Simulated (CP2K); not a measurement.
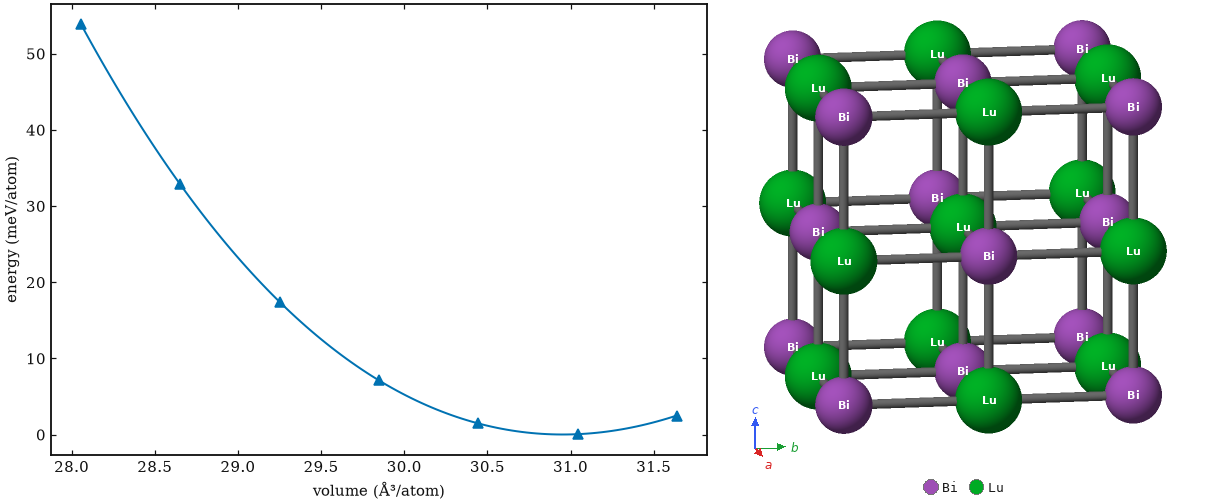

Plotted: energy against volume for LuBi, space group Fm-3m (No. 225). The conventional cell is drawn beside the plot.

Starting cell:
```cif
data_structure
_symmetry_space_group_name_H-M 'P 1'
_symmetry_Int_Tables_number 1
_cell_length_a 4.3868
_cell_length_b 4.3868
_cell_length_c 4.3868
_cell_angle_alpha 60.000
_cell_angle_beta 60.000
_cell_angle_gamma 60.000
_cell_volume 59.70
loop_
_atom_site_label
_atom_site_type_symbol
_atom_site_fract_x
_atom_site_fract_y
_atom_site_fract_z
_atom_site_occupancy
Bi1 Bi 0.00000 0.00000 0.00000 1
Lu1 Lu 0.50000 0.50000 0.50000 1
```

Computed with CP2K 2026.2: DFT in Gaussian orbitals with a plane-wave density, no spin polarisation; energies at scaled volumes of the given cell, shape and fractions fixed, counted from the fit's minimum, third-order Birch-Murnaghan fit. Level: PBE.

```json
{"setting": "k mesh", "value": "8×8×8"}
{"setting": "occupations", "value": "Fermi–Dirac"}
{"setting": "smearing width", "value": "0.05 eV"}
{"setting": "potentials", "value": "GTH PBE with UZH DZVP basis"}
{"setting": "density cutoff", "value": "6123 eV"}
{"setting": "program settings", "value": "ngrids 5, basis sets Bi DZVP-MOLOPT-PBE-GTH-q5, basis sets Lu DZVP-MOLOPT-SR-GTH-q25, cutoff ry 450 Ry, rel cutoff ry 60 Ry"}
```

From this curve and the settings, what does the calculation give for the pressure at the same points?

The pressure falls from 6.45 GPa at volume 28.06 Å³/atom to −1.14 GPa at 31.64 Å³/atom, and changes sign near 30.96 Å³/atom.

```json
{"volume (Å³/atom)": "28.06", "pressure (GPa)": "6.45"}
{"volume (Å³/atom)": "28.65", "pressure (GPa)": "4.87"}
{"volume (Å³/atom)": "29.25", "pressure (GPa)": "3.43"}
{"volume (Å³/atom)": "29.85", "pressure (GPa)": "2.12"}
{"volume (Å³/atom)": "30.44", "pressure (GPa)": "0.93"}
{"volume (Å³/atom)": "31.04", "pressure (GPa)": "-0.15"}
{"volume (Å³/atom)": "31.64", "pressure (GPa)": "-1.14"}
```

Limits of the calculation: spin-orbit coupling left out, heavy elements.

The PBE equation of state behind this (2 atoms in its input) took 6.6 min (wall time) on 4 threads of Arm Neoverse V1. The host was shared with other jobs, which can slow a run.
